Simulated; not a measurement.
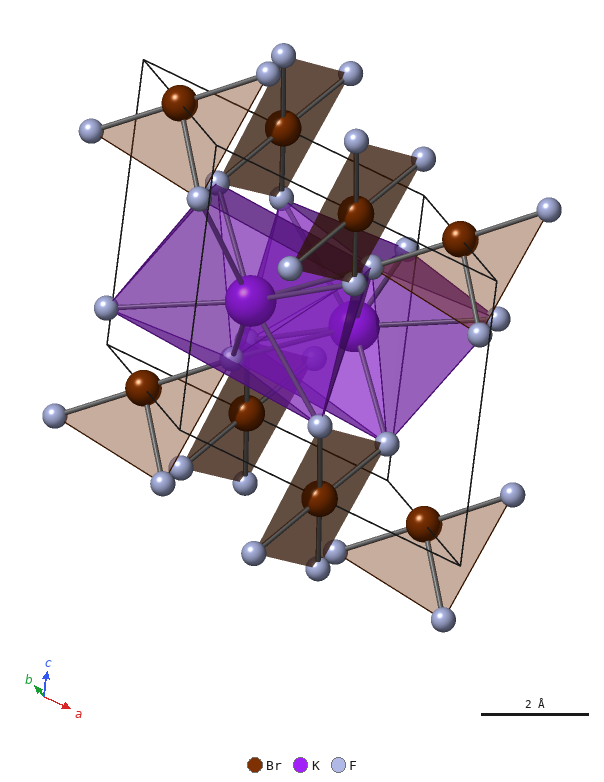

**Figure 1.** The input geometry (polyhedral view of the reduced cell, seen slightly off an axis; polyhedra are completed across the faces of the cell).

## Run report: K2Br2F7, nudged elastic band (part 1 of 2)

System: K2Br2F7 (defect cell, 11 atoms in the cell).
Method: DFT with PBE, PAW plane waves, no spin polarisation.

The structure derives from an entry of the Crystallography Open Database.

## Input file
```yaml
crystal:
  lattice:
    - [0.0, 6.180697, 2.8e-07]
    - [6.180697, 0.0, 2.8e-07]
    - [3.09034875, 3.09034875, -5.59863772]
  atoms:
    - { symbol: Br, position: [0.50172069, 0.00048624, -0.00292952] }
    - { symbol: Br, position: [-0.0008093, 0.49924635, -0.00276933] }
    - { symbol: K, position: [0.74846098, 0.75335639, 0.49912285] }
    - { symbol: K, position: [0.24755171, 0.24741028, 0.49746394] }
    - { symbol: F, position: [0.53953708, 0.02985782, 0.24240049] }
    - { symbol: F, position: [0.22156611, 0.72661676, 0.24033842] }
    - { symbol: F, position: [0.7241683, 0.53488096, 0.24187371] }
    - { symbol: F, position: [0.97132505, 0.77676642, 0.75816202] }
    - { symbol: F, position: [0.4673517, 0.96613355, 0.75736317] }
    - { symbol: F, position: [0.27542267, 0.466391, 0.75745565] }
    - { symbol: F, position: [0.77664414, 0.27695484, 0.75647388] }
kpoints:
  mp_grid: { grid: [3, 3, 3] }
magnetization:
  spin_polarized: false
scf:
  occupations: { method: fermi_dirac, width: 0.1 }
hamiltonian:
  pseudopotentials: { kind: paw }
  xc: pbe
basis:
  ecutwfc: 420
neb:
  images: 3
  relax_end_points: true
  climbing: true
  f_tol: 0.05
  max_iterations: 40
  order_check: false
  final_atoms:
    - { symbol: Br, position: [0.50172069, 0.00048624, -0.00292952] }
    - { symbol: Br, position: [-0.0008093, 0.49924635, -0.00276933] }
    - { symbol: K, position: [0.74846098, 0.75335639, 0.49912285] }
    - { symbol: K, position: [0.24755171, 0.24741028, 0.49746394] }
    - { symbol: F, position: [0.53953708, 0.02985782, 0.24240049] }
    - { symbol: F, position: [0.03579509, 1.22392089, 0.24196733] }
    - { symbol: F, position: [0.7241683, 0.53488096, 0.24187371] }
    - { symbol: F, position: [0.97132505, 0.77676642, 0.75816202] }
    - { symbol: F, position: [0.4673517, 0.96613355, 0.75736317] }
    - { symbol: F, position: [0.27542267, 0.466391, 0.75745565] }
    - { symbol: F, position: [0.77664414, 0.27695484, 0.75647388] }
```

Hardware: 4 threads of Intel Xeon @ 2.50GHz (Skylake/Cascade Lake), 144 GiB of memory available, shared host.

Command:
```bash
dft run input.yaml --threads 4 --pin off --max-ram 8192MiB --backend cpu --events-out ev --progress --plain --runs-dir out
```

## The program's output
```
Warning: neb: disabling space-group detection — the band's intermediate images generally break the endpoint symmetry, so no spatial operation reduces the k-mesh or symmetrises the density, except that a semilocal band can use its path's symmetry ahead of convergence; time reversal is kept, so that k and −k are solved as one point where they differ and the mesh holds both, and exact exchange and, on two spinor components, a DFT+U term hold to it where the run has them: on two components no moment then forms, and a state that bears one, which a typed moment (crystal.atoms[].spin; refused beside efield: under a hybrid functional) reaches, can lie lower, under hf by electronvolts; crystal.symmetry.detect: false (a key that needs symmetry detection or time reversal refuses this as the deck is read) with time_reversal: false beside it drops time reversal too
Engine: dft, x86_64-unknown-linux-gnu
Pseudopotentials: kind: paw
Pseudopotential: Br, paw, valence charge 7, recommended cutoff 420 eV (normal), Br.paw
Pseudopotential: K, paw, valence charge 9, recommended cutoff 420 eV (normal), K.paw
Pseudopotential: F, paw, valence charge 7, recommended cutoff 420 eV (normal), F.paw
Functional definition: PBE
  parameter kappa = 0.804
  parameter beta = 0.06672455060314922
  exchange = pbe_x(kappa = kappa, mu = beta*pi^2/3)
  correlation = pbe_c(beta = beta)
parallel-image band execution: 2 concurrent image workers
NEB image 0
Crystal: 11 atoms, lattice volume = 213.874 Å³
Basis set: ecut = 420 eV, 4179 PW (Γ), exchange–correlation on 90×90×96 points (8 copies of the dense FFT grid, shifted against one another)
Bands: 52, of which v1, the nominal top of the filled ones, is band 41 counted from 1 (40 counted from 0)
Symmetry: 1 space group operations
k-points: 14 of 27 (time reversal used)
Non-local potential: Br, projectors of the file, l = 0: 2, l = 1: 2, l = 2: 2
Non-local potential: K, projectors of the file, l = 0: 3, l = 1: 2, l = 2: 2
Non-local potential: F, projectors of the file, l = 0: 2, l = 1: 2, l = 2: 1
PAW form: soft (Blöchl's): semilocal exchange-correlation on the pseudo side does not see the compensation charge
PAW one-centre angular grid: Br, 110 points (default); XC on 64 Gauss nodes
PAW one-centre angular grid: K, 110 points (default); XC on 64 Gauss nodes
PAW one-centre angular grid: F, 110 points (default); XC on 64 Gauss nodes
Initial density: superposition of atomic densities (neutral atoms: chi_scale 0, normalization atom), corrected by the library's trained network
Initial wavefunctions: pseudopotential atomic-orbital guess
Functional: x = pbe(κ = 0.804, μ = 0.2195149727645171), c = pbe(β = 0.06672455060314922)
SCF iter   1: F=—  HF=-14297.935009 eV  |F-HF|=—  |Δ(HF+E_count)|=         —  Δρ=6.43e-3  dr2=1.20e-1  ethr=1.77e-3  ⟨swp⟩=8.5  Hψ=3453  notcnv=0  defer=27
preconditioner: auto → LDOS  [metal: Δε(μ)=0.041 eV  Ē_g=15.659 eV  σ=0.100 eV  W_gap=0.10  n_scr=36 (ndim 8)  ℏωp=22.3 eV  f_vac=0.201  D(μ)=4.86/eV (n_scr^D=30)  β→1.0]
SCF iter   2: F=—  HF=-14297.891241 eV  |F-HF|=—  |Δ(HF+E_count)|=   4.38e-2  Δρ=4.85e-3  dr2=3.97e-2  ethr=1.48e-4  ⟨swp⟩=2.1  Hψ=1408  notcnv=0  defer=41
SCF iter   3: F=—  HF=-14297.891075 eV  |F-HF|=—  |Δ(HF+E_count)|=   1.66e-4  Δρ=3.67e-3  dr2=2.52e-2  ethr=4.90e-5  ⟨swp⟩=2.4  Hψ=1254  notcnv=0  defer=41
SCF iter   4: F=—  HF=-14297.893110 eV  |F-HF|=—  |Δ(HF+E_count)|=   2.03e-3  Δρ=3.76e-3  dr2=2.43e-2  ethr=3.11e-5  ⟨swp⟩=2.1  Hψ=1212  notcnv=0  defer=41
SCF iter   5: F=—  HF=-14297.889752 eV  |F-HF|=—  |Δ(HF+E_count)|=   3.36e-3  Δρ=2.04e-3  dr2=7.20e-3  ethr=3.00e-5  ⟨swp⟩=2.6  Hψ=1128  notcnv=0  defer=41
SCF iter   6: F=—  HF=-14297.890319 eV  |F-HF|=—  |Δ(HF+E_count)|=   5.68e-4  Δρ=1.39e-3  dr2=3.38e-3  ethr=8.89e-6  ⟨swp⟩=2.0  Hψ=851  notcnv=0  defer=41
SCF iter   7: F=—  HF=-14297.890584 eV  |F-HF|=—  |Δ(HF+E_count)|=   2.64e-4  Δρ=9.70e-4  dr2=1.88e-3  ethr=4.18e-6  ⟨swp⟩=2.0  Hψ=950  notcnv=0  defer=41
SCF iter   8: F=—  HF=-14297.890534 eV  |F-HF|=—  |Δ(HF+E_count)|=   4.99e-5  Δρ=6.86e-4  dr2=1.04e-3  ethr=2.33e-6  ⟨swp⟩=1.1  Hψ=689  notcnv=0  defer=41
SCF iter   9: F=—  HF=-14297.890499 eV  |F-HF|=—  |Δ(HF+E_count)|=   3.47e-5  Δρ=5.89e-4  dr2=6.67e-4  ethr=1.28e-6  ⟨swp⟩=2.9  Hψ=1021  notcnv=0  defer=41
SCF iter  10: F=—  HF=-14297.890465 eV  |F-HF|=—  |Δ(HF+E_count)|=   3.36e-5  Δρ=4.58e-4  dr2=3.95e-4  ethr=8.23e-7  ⟨swp⟩=2.0  Hψ=951  notcnv=0  defer=41
SCF iter  11: F=—  HF=-14297.890429 eV  |F-HF|=—  |Δ(HF+E_count)|=   3.61e-5  Δρ=2.27e-4  dr2=1.02e-4  ethr=4.88e-7  ⟨swp⟩=1.6  Hψ=696  notcnv=0  defer=41
SCF iter  12: F=—  HF=-14297.890440 eV  |F-HF|=—  |Δ(HF+E_count)|=   1.07e-5  Δρ=8.23e-5  dr2=1.39e-5  ethr=1.26e-7  ⟨swp⟩=2.2  Hψ=971  notcnv=0  defer=41
SCF iter  13: F=—  HF=-14297.890262 eV  |F-HF|=—  |Δ(HF+E_count)|=   1.78e-4  Δρ=4.10e-5  dr2=3.08e-6  ethr=1.71e-8  ⟨swp⟩=2.1  Hψ=1046  notcnv=0  defer=41
SCF iter  14: F=—  HF=-14297.890262 eV  |F-HF|=—  |Δ(HF+E_count)|=   2.29e-7  Δρ=1.64e-5  dr2=5.39e-7  ethr=3.80e-9  ⟨swp⟩=2.1  Hψ=1193  notcnv=0  defer=41
SCF iter  15: F=—  HF=-14297.890262 eV  |F-HF|=—  |Δ(HF+E_count)|=   3.42e-7  Δρ=1.17e-5  dr2=2.58e-7  ethr=6.66e-10  ⟨swp⟩=2.0  Hψ=1020  notcnv=0  defer=41
SCF iter  16: F=-14297.890262 eV  HF=-14297.890262 eV  |F-HF|=1.70e-8  |Δ(HF+E_count)|=   7.77e-8  Δρ=6.46e-6  dr2=8.63e-8  ethr=1.23e-10  ⟨swp⟩=3.0  Hψ=2604  notcnv=0
SCF 1 converged in 16 iterations: F = -14297.890262 eV  dr2 = 8.63e-8
  greatest PAW one-centre occupation: 0.987 electrons in one spin orbital (limit 2), on the K atom at site 2 (counted from 0), in its partial waves of l = 0
NSCF: frozen V_eff on 14 k-points
NEB image 4
SCF iter   1: F=—  HF=-14298.007511 eV  |F-HF|=—  |Δ(HF+E_count)|=         —  Δρ=5.53e-3  dr2=8.91e-2  ethr=1.77e-3  ⟨swp⟩=8.5  Hψ=3489  notcnv=0  defer=30
preconditioner: auto → LDOS  [metal: Δε(μ)=0.042 eV  Ē_g=15.670 eV  σ=0.100 eV  W_gap=0.11  n_scr=36 (ndim 8)  ℏωp=22.3 eV  f_vac=0.202  D(μ)=4.86/eV (n_scr^D=30)  β→1.0]
SCF iter   2: F=—  HF=-14297.975731 eV  |F-HF|=—  |Δ(HF+E_count)|=   3.18e-2  Δρ=4.21e-3  dr2=3.01e-2  ethr=1.10e-4  ⟨swp⟩=2.0  Hψ=1406  notcnv=0  defer=41
SCF iter   3: F=—  HF=-14297.975470 eV  |F-HF|=—  |Δ(HF+E_count)|=   2.61e-4  Δρ=3.09e-3  dr2=1.81e-2  ethr=3.71e-5  ⟨swp⟩=2.0  Hψ=1233  notcnv=0  defer=41
SCF iter   4: F=—  HF=-14297.976934 eV  |F-HF|=—  |Δ(HF+E_count)|=   1.46e-3  Δρ=3.19e-3  dr2=1.75e-2  ethr=2.24e-5  ⟨swp⟩=2.0  Hψ=1055  notcnv=0  defer=41
SCF iter   5: F=—  HF=-14297.974666 eV  |F-HF|=—  |Δ(HF+E_count)|=   2.27e-3  Δρ=1.83e-3  dr2=5.90e-3  ethr=2.16e-5  ⟨swp⟩=2.5  Hψ=1074  notcnv=0  defer=41
SCF iter   6: F=—  HF=-14297.975141 eV  |F-HF|=—  |Δ(HF+E_count)|=   4.75e-4  Δρ=1.36e-3  dr2=3.28e-3  ethr=7.29e-6  ⟨swp⟩=2.1  Hψ=799  notcnv=0  defer=41
SCF iter   7: F=—  HF=-14297.975322 eV  |F-HF|=—  |Δ(HF+E_count)|=   1.81e-4  Δρ=9.13e-4  dr2=1.71e-3  ethr=4.06e-6  ⟨swp⟩=2.2  Hψ=1066  notcnv=0  defer=41
SCF iter   8: F=—  HF=-14297.975305 eV  |F-HF|=—  |Δ(HF+E_count)|=   1.67e-5  Δρ=6.03e-4  dr2=8.39e-4  ethr=2.11e-6  ⟨swp⟩=1.6  Hψ=719  notcnv=0  defer=41
SCF iter   9: F=—  HF=-14297.975267 eV  |F-HF|=—  |Δ(HF+E_count)|=   3.84e-5  Δρ=4.68e-4  dr2=4.38e-4  ethr=1.04e-6  ⟨swp⟩=2.6  Hψ=1022  notcnv=0  defer=41
SCF iter  10: F=—  HF=-14297.975272 eV  |F-HF|=—  |Δ(HF+E_count)|=   5.22e-6  Δρ=4.53e-4  dr2=3.81e-4  ethr=5.41e-7  ⟨swp⟩=2.0  Hψ=1163  notcnv=0  defer=41
SCF iter  11: F=—  HF=-14297.975216 eV  |F-HF|=—  |Δ(HF+E_count)|=   5.61e-5  Δρ=1.83e-4  dr2=6.92e-5  ethr=4.70e-7  ⟨swp⟩=2.4  Hψ=1022  notcnv=0  defer=41
SCF iter  12: F=—  HF=-14297.975045 eV  |F-HF|=—  |Δ(HF+E_count)|=   1.72e-4  Δρ=6.90e-5  dr2=1.01e-5  ethr=8.55e-8  ⟨swp⟩=2.4  Hψ=1031  notcnv=0  defer=41
SCF iter  13: F=—  HF=-14297.975046 eV  |F-HF|=—  |Δ(HF+E_count)|=   1.27e-6  Δρ=4.34e-5  dr2=3.12e-6  ethr=1.25e-8  ⟨swp⟩=2.5  Hψ=1169  notcnv=0  defer=41
SCF iter  14: F=—  HF=-14297.975046 eV  |F-HF|=—  |Δ(HF+E_count)|=   2.84e-7  Δρ=1.49e-5  dr2=4.10e-7  ethr=3.85e-9  ⟨swp⟩=2.0  Hψ=1233  notcnv=0  defer=41
SCF iter  15: F=—  HF=-14297.975046 eV  |F-HF|=—  |Δ(HF+E_count)|=   2.57e-7  Δρ=1.05e-5  dr2=1.99e-7  ethr=5.07e-10  ⟨swp⟩=2.0  Hψ=1023  notcnv=0  defer=41
SCF iter  16: F=-14297.975046 eV  HF=-14297.975046 eV  |F-HF|=2.33e-8  |Δ(HF+E_count)|=   5.86e-8  Δρ=5.56e-6  dr2=6.27e-8  ethr=1.23e-10  ⟨swp⟩=4.0  Hψ=2328  notcnv=0
SCF 2 converged in 16 iterations: F = -14297.975046 eV  dr2 = 6.27e-8
[... from here on the iterations of each SCF are left out, up to the last one ...]
NSCF: frozen V_eff on 14 k-points
NEB end point (image 0): max|allowed force component| = 2.859e0 eV/Å (the criterion of neb.relax_end_points is 1.000e-2)
NEB end point (image 4): max|allowed force component| = 2.615e0 eV/Å (the criterion of neb.relax_end_points is 1.000e-2)
NEB image 0, for its relaxation
Initial density: handed on by an earlier stage of this run
Initial wavefunctions: those handed on with the density
preconditioner: auto → LDOS  [metal: Δε(μ)=0.044 eV  Ē_g=15.252 eV  σ=0.100 eV  W_gap=0.11  n_scr=36 (ndim 8)  ℏωp=22.0 eV  f_vac=0.203  D(μ)=4.79/eV (n_scr^D=30)  β→1.0]
SCF 3 converged in 2 iterations: F = -14297.890262 eV  dr2 = 9.32e-8
NEB image 0, for its relaxation
preconditioner: auto → LDOS  [metal: Δε(μ)=0.044 eV  Ē_g=15.611 eV  σ=0.100 eV  W_gap=0.11  n_scr=36 (ndim 8)  ℏωp=22.3 eV  f_vac=0.199  D(μ)=4.87/eV (n_scr^D=30)  β→1.0]
SCF 4 converged in 16 iterations: F = -14298.292559 eV  dr2 = 7.94e-8
NEB image 0, for its relaxation
preconditioner: auto → LDOS  [metal: Δε(μ)=0.039 eV  Ē_g=15.543 eV  σ=0.100 eV  W_gap=0.10  n_scr=36 (ndim 8)  ℏωp=22.3 eV  f_vac=0.200  D(μ)=4.90/eV (n_scr^D=34)  β→1.0]
SCF 5 converged in 17 iterations: F = -14298.491685 eV  dr2 = 8.09e-8
NEB image 0, for its relaxation
preconditioner: auto → LDOS  [metal: Δε(μ)=0.042 eV  Ē_g=15.548 eV  σ=0.100 eV  W_gap=0.10  n_scr=36 (ndim 8)  ℏωp=22.3 eV  f_vac=0.199  D(μ)=4.90/eV (n_scr^D=34)  β→1.0]
SCF 6 converged in 15 iterations: F = -14298.514395 eV  dr2 = 3.35e-8
NEB image 0, for its relaxation
preconditioner: auto → LDOS  [metal: Δε(μ)=0.045 eV  Ē_g=15.546 eV  σ=0.100 eV  W_gap=0.11  n_scr=36 (ndim 8)  ℏωp=22.3 eV  f_vac=0.199  D(μ)=4.89/eV (n_scr^D=34)  β→1.0]
SCF 7 converged in 12 iterations: F = -14298.516130 eV  dr2 = 6.34e-8
NEB image 0, for its relaxation
preconditioner: auto → LDOS  [metal: Δε(μ)=0.044 eV  Ē_g=15.547 eV  σ=0.100 eV  W_gap=0.11  n_scr=36 (ndim 8)  ℏωp=22.3 eV  f_vac=0.199  D(μ)=4.89/eV (n_scr^D=34)  β→1.0]
SCF 8 converged in 8 iterations: F = -14298.516243 eV  dr2 = 4.23e-8
NEB image 0
SCF 9 converged in 2 iterations: F = -14298.516243 eV  dr2 = 3.32e-8
NSCF: frozen V_eff on 14 k-points
NEB end point (image 0): relaxed in 70 SCF iterations, 0.625981 eV lower, largest move of an atom 0.348 Å; not tested for a saddle point
NEB image 4, for its relaxation
preconditioner: auto → LDOS  [metal: Δε(μ)=0.046 eV  Ē_g=15.261 eV  σ=0.100 eV  W_gap=0.11  n_scr=36 (ndim 8)  ℏωp=22.0 eV  f_vac=0.203  D(μ)=4.81/eV (n_scr^D=30)  β→1.0]
SCF 10 converged in 2 iterations: F = -14297.975046 eV  dr2 = 6.36e-8
NEB image 4, for its relaxation
preconditioner: auto → LDOS  [metal: Δε(μ)=0.044 eV  Ē_g=15.600 eV  σ=0.100 eV  W_gap=0.11  n_scr=36 (ndim 8)  ℏωp=22.3 eV  f_vac=0.199  D(μ)=4.87/eV (n_scr^D=30)  β→1.0]
SCF 11 converged in 15 iterations: F = -14298.329028 eV  dr2 = 1.71e-8
NEB image 4, for its relaxation
preconditioner: auto → LDOS  [metal: Δε(μ)=0.045 eV  Ē_g=15.518 eV  σ=0.100 eV  W_gap=0.11  n_scr=36 (ndim 8)  ℏωp=22.3 eV  f_vac=0.198  D(μ)=4.89/eV (n_scr^D=34)  β→1.0]
SCF 12 converged in 17 iterations: F = -14298.493232 eV  dr2 = 4.95e-8
NEB image 4, for its relaxation
preconditioner: auto → LDOS  [metal: Δε(μ)=0.044 eV  Ē_g=15.553 eV  σ=0.100 eV  W_gap=0.11  n_scr=36 (ndim 8)  ℏωp=22.3 eV  f_vac=0.198  D(μ)=4.90/eV (n_scr^D=34)  β→1.0]
SCF 13 converged in 15 iterations: F = -14298.514860 eV  dr2 = 2.10e-8
NEB image 4, for its relaxation
SCF 14 converged in 13 iterations: F = -14298.516034 eV  dr2 = 3.91e-8
NEB image 4, for its relaxation
preconditioner: auto → LDOS  [metal: Δε(μ)=0.043 eV  Ē_g=15.546 eV  σ=0.100 eV  W_gap=0.11  n_scr=36 (ndim 8)  ℏωp=22.3 eV  f_vac=0.199  D(μ)=4.90/eV (n_scr^D=34)  β→1.0]
SCF 15 converged in 8 iterations: F = -14298.516220 eV  dr2 = 6.44e-8
NEB image 4
SCF 16 converged in 2 iterations: F = -14298.516220 eV  dr2 = 6.58e-8
NSCF: frozen V_eff on 14 k-points
NEB end point (image 4): relaxed in 70 SCF iterations, 0.541174 eV lower, largest move of an atom 0.323 Å; not tested for a saddle point
NEB image 1
preconditioner: auto → LDOS  [metal: Δε(μ)=0.042 eV  Ē_g=15.494 eV  σ=0.100 eV  W_gap=0.10  n_scr=36 (ndim 8)  ℏωp=22.3 eV  f_vac=0.206  D(μ)=4.89/eV (n_scr^D=34)  β→1.0]
SCF 17 converged in 15 iterations: F = -14297.889034 eV  dr2 = 8.98e-8
NEB image 2
preconditioner: auto → LDOS  [metal: Δε(μ)=0.001 eV  Ē_g=15.180 eV  σ=0.100 eV  W_gap=0.00  n_scr=36 (ndim 8)  ℏωp=22.3 eV  f_vac=0.202  D(μ)=5.53/eV (n_scr^D=34)  β→1.0]
SCF 18 converged in 12 iterations: F = -14296.907172 eV  dr2 = 1.88e-8
NEB image 3
preconditioner: auto → LDOS  [metal: Δε(μ)=0.009 eV  Ē_g=15.174 eV  σ=0.100 eV  W_gap=0.02  n_scr=36 (ndim 8)  ℏωp=22.3 eV  f_vac=0.197  D(μ)=5.32/eV (n_scr^D=34)  β→1.0]
SCF 19 converged in 12 iterations: F = -14297.339463 eV  dr2 = 7.01e-8
NEB iter   1: max|band force component| = 2.115e0 eV/Å  barrier→ = 1.6091 eV  barrier← = 1.6090 eV  Δτ_max = 0.2000 Å  (75 SCF iters)
NEB image 1
preconditioner: auto → LDOS  [metal: Δε(μ)=0.025 eV  Ē_g=15.487 eV  σ=0.100 eV  W_gap=0.06  n_scr=36 (ndim 8)  ℏωp=22.3 eV  f_vac=0.206  D(μ)=4.92/eV (n_scr^D=34)  β→1.0]
SCF 20 converged in 16 iterations: F = -14298.252093 eV  dr2 = 4.74e-8
NEB image 2
preconditioner: auto → LDOS  [metal: Δε(μ)=0.014 eV  Ē_g=15.308 eV  σ=0.100 eV  W_gap=0.04  n_scr=36 (ndim 8)  ℏωp=22.3 eV  f_vac=0.203  D(μ)=4.90/eV (n_scr^D=34)  β→1.0]
SCF 21 converged in 14 iterations: F = -14297.454391 eV  dr2 = 7.63e-8
NEB image 3
preconditioner: auto → LDOS  [metal: Δε(μ)=0.007 eV  Ē_g=15.363 eV  σ=0.100 eV  W_gap=0.02  n_scr=36 (ndim 8)  ℏωp=22.3 eV  f_vac=0.204  D(μ)=4.86/eV (n_scr^D=30)  β→1.0]
SCF 22 converged in 16 iterations: F = -14297.823878 eV  dr2 = 2.70e-8
NEB iter   2: max|band force component| = 1.134e0 eV/Å  barrier→ = 1.0619 eV  barrier← = 1.0618 eV  Δτ_max = 0.2000 Å  (46 SCF iters)
[... from here on the SCF iterations and repeated set-up lines of each step are left out, up to the last step ...]
NEB image 1
SCF 23 converged in 16 iterations: F = -14298.284647 eV  dr2 = 8.12e-8
NEB image 2
SCF 24 converged in 17 iterations: F = -14297.724881 eV  dr2 = 6.71e-8
NEB image 3
SCF 25 converged in 16 iterations: F = -14298.075465 eV  dr2 = 3.79e-8
NEB iter   3: max|band force component| = 5.942e-1 eV/Å  barrier→ = 0.7914 eV  barrier← = 0.7913 eV  Δτ_max = 0.2000 Å  (49 SCF iters)
NEB image 1
SCF 26 converged in 15 iterations: F = -14298.303622 eV  dr2 = 3.11e-8
NEB image 2
SCF 27 converged in 16 iterations: F = -14297.907585 eV  dr2 = 4.17e-8
NEB image 3
SCF 28 converged in 15 iterations: F = -14297.970792 eV  dr2 = 2.44e-8
NEB iter   4: max|band force component| = 5.633e-1 eV/Å  barrier→ = 0.6087 eV  barrier← = 0.6086 eV  CI = image 2  Δτ_max = 0.1957 Å  (46 SCF iters)
NEB image 1
SCF 29 converged in 15 iterations: F = -14298.277001 eV  dr2 = 4.81e-8
NEB image 2
SCF 30 converged in 13 iterations: F = -14297.522129 eV  dr2 = 5.14e-8
```

The run behind this (11 atoms in its input) took 4.8 min (wall time) on 4 threads of Intel Xeon Platinum 8259CL (Skylake/Cascade Lake). The machine was shared, and the program was a development build.
